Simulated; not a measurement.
**SrGaSnH: densities and their changes**

Space group P3m1.

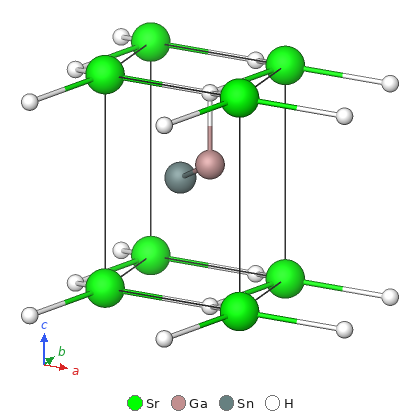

The conventional cell.

```
Sr Ga Sn H
1.0
     4.48290    0.00000    0.00000
    -2.24145    3.88231    0.00000
     0.00000    0.00000    5.19120
Sr Ga Sn H
1 1 1 1
Cartesian
  0.0000 0.0000 0.0000
  2.2415 1.2941 3.1178
  0.0000 2.5882 2.3469
  2.2415 1.2941 4.8621
```

All numbers below come from DFT PBE, scalar-relativistic, plane waves, PAW.

Core electrons are frozen (PAW), so the maps are meaningful between the atoms, not at the nuclei.

### 1. Bonding charge

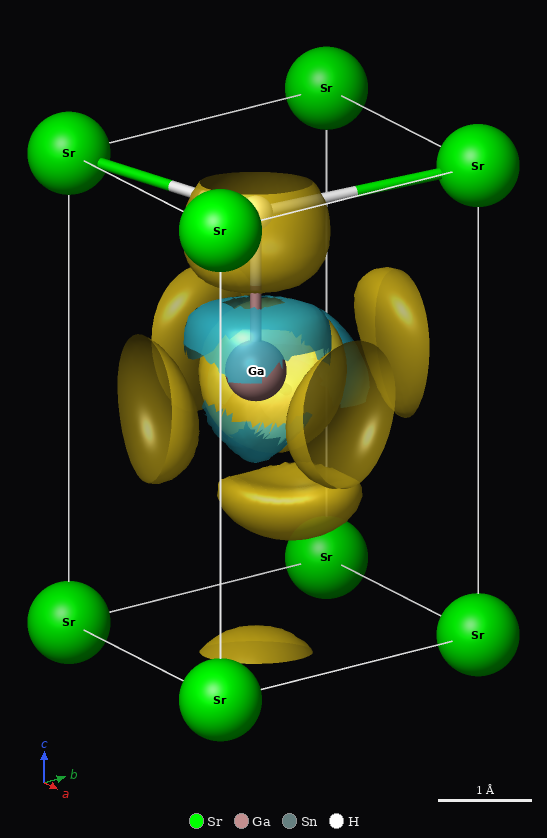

Density of the crystal less the sum of free-atom densities: yellow surfaces at +0.03 and cyan ones at −0.03 e/Å³, in the conventional cell seen slightly off an axis (the regions close to the nuclei are left out). Cores are masked to 1.0 Å (Sr), 0.8 Å (Ga), 0.9 Å (Sn) and 0.4 Å (H).

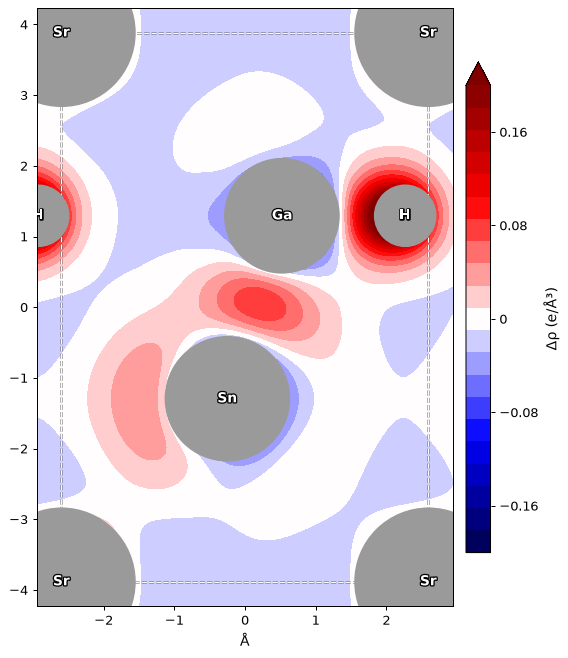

The same field as a map on the (110) plane of the conventional cell, with grey discs over the atomic cores.

Describe the bonding charge.

Ga–H (1.74 Å): Δρ is +0.019 e/Å³ at the midpoint (close to a masked core, so read it with care).
- H–Sr (2.61 Å): Δρ is −0.007 e/Å³ at the midpoint, so little or no bond charge builds up halfway.
- Ga–Sn (2.70 Å): Δρ is +0.08 e/Å³ at the midpoint, where it peaks: covalent bond charge.
- Ga–Sr (3.32 Å): Δρ is −0.012 e/Å³ at the midpoint.
- Over the whole cell, outside the masked cores, the largest gain lies at the edge of the masked core of H, and the largest loss lies at the edge of the masked core of Ga.
- In all about 0.19 e an atom is rearranged against the free atoms.
- Bader charges: Sr +1.37, Ga −0.06, Sn −0.74 and H −0.57 e.

### 2. Moving an atom

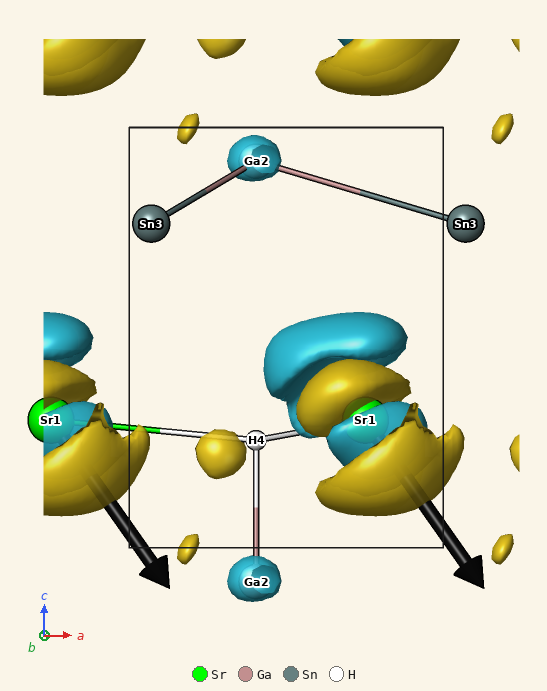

Sr1 was moved by 0.10 Å roughly along [1 0 −1] in the axes of the cell drawn (arrow, not to scale). Change of the density less the rigid motion of the neutral atom's own density: yellow surfaces at +0.003 and cyan ones at −0.003 e/Å³, in the cell of the calculation (origin moved) seen along the b axis.

Describe the electronic response.

About 0.04 e is rearranged in the cell. Outside the cores the largest gain lies at the edge of the masked core of Sr, and the largest loss lies there too, on other sides.

How much does the computed force on the atom change?

The force on it changes by 0.27 eV/Å along the move, against it: a stiffness of about 2.7 eV/Å² for this sublattice shift.

### 3. Taking out a sublattice

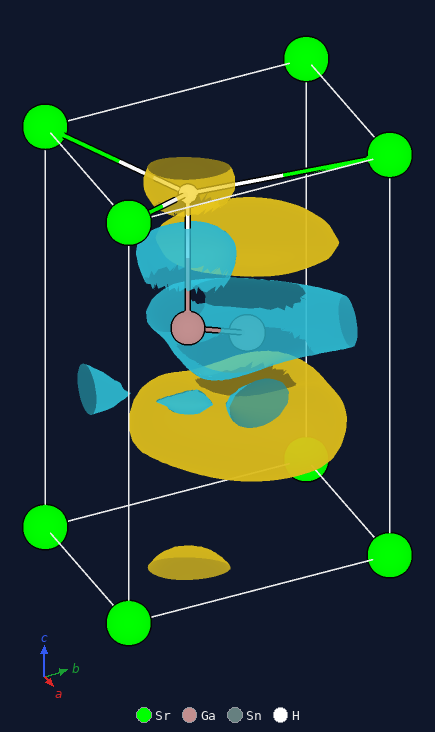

*Density of the crystal less the densities of its Sr sublattice and of the rest (Ga, Sn and H), each computed alone with the atoms in place (the rest with spin, the Sr sublattice without): yellow surfaces at +0.02 and cyan ones at −0.02 e/Å³, in the conventional cell seen slightly off an axis (the regions close to the nuclei are left out). Cores are masked to 1.0 Å (Sr), 0.8 Å (Ga), 0.9 Å (Sn) and 0.4 Å (H).*

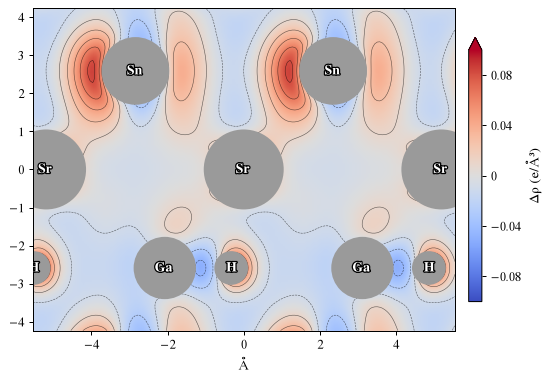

Also shown: a map on the (110) plane of the conventional cell, with grey discs over the atomic cores.

How does charge move when the Sr sublattice is put in?

Over the whole cell, outside the masked cores, the largest gain, 0.08 e/Å³, lies 1.2 Å from a tin nucleus, and the largest loss, 0.05 e/Å³, lies 0.8 Å from a hydrogen nucleus and 1.0 Å from a gallium one.
- About 0.5 e is rearranged for each Sr atom.
- By Bader's partition Sr carries +1.37 e, so it gives electrons to the rest.

How much energy binds the Sr sublattice to the rest, with both frozen?

E(crystal) − E(Sr sublattice) − E(rest) is −3.9 eV for each Sr atom (negative: bound). The references are the frozen sublattices, not the elements, so this isn't a formation energy. A moment in a sublattice run without spin would make it less negative.

Run times: 87 s (base cell), 3.1 min (moved atom), 3.1 min (the rest) and 8 s (sublattice Sr), on 1 thread of Arm Neoverse N1, with other jobs on the host.
